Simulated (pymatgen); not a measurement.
# X-ray and neutron powder patterns of Cs₂MgFeC₆N₆

Cs₂MgFeC₆N₆, cubic, space group Fm3̄m (No. 225); a = 10.475 Å (computed by DFT). Both patterns were computed from this one structure by kinematic theory, for Cu Kα radiation (1.5418 Å) and neutrons of 2.0775 Å (nuclear scattering alone). The axis Q = 4π sin θ/λ doesn’t depend on the wavelength, so lines of the same planes stand at the same place.

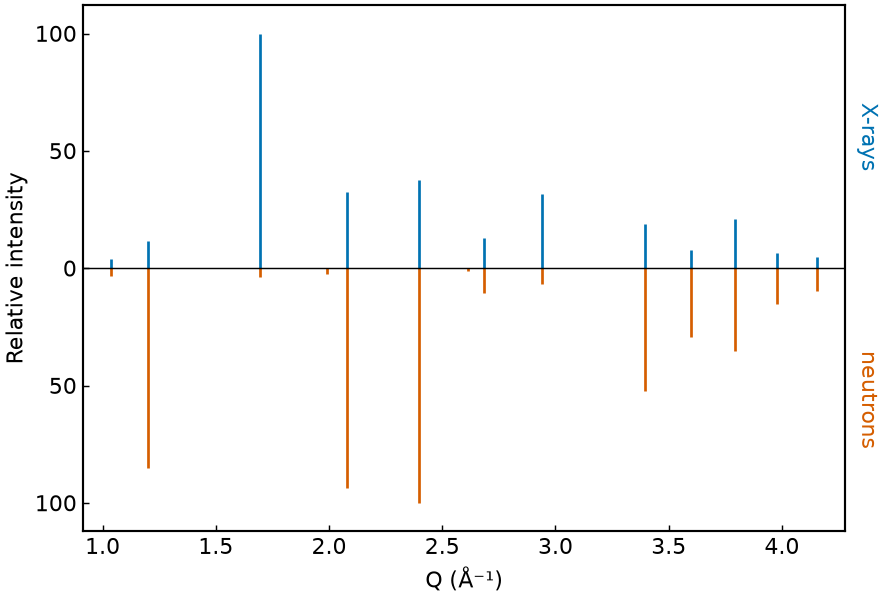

In the range that both cover, (220) (d = 3.703 Å) is the strongest line with X-rays and (400) (d = 2.619 Å) with neutrons. (200) goes from 12 % with X-rays to 85 % with neutrons. (220) goes from 100 % with X-rays to 4 % with neutrons. X-rays scatter from electrons, so Cs with 55 of them outweighs C with 6, and the atoms' scattering falls off towards high Q. Neutrons scatter from nuclei, without such a fall-off, and with scattering lengths that have nothing to do with the number of electrons: 5.4 fm for Cs, 9.4 fm for Fe, 5.4 fm for Mg, 9.4 fm for N and 6.6 fm for C. The X-ray pattern was computed with B factors of 1.4 to 2.4 Å², the neutron pattern with B factors of 1.2 to 2.3 Å². Both patterns are scaled to their strongest line in the range shown; lines under about 2 % are missing. The structure is taken as given: this run doesn't tell whether it is the form that the compound takes at room conditions.

What the underlying runs cost (pymatgen, Cs2MgFeC6N6), all on 1 thread of Arm Neoverse V2, shared host:

| run | wall time |
| --- | --- |
| X-ray powder pattern | 1.5 s |
| neutron powder pattern | 1.5 s |
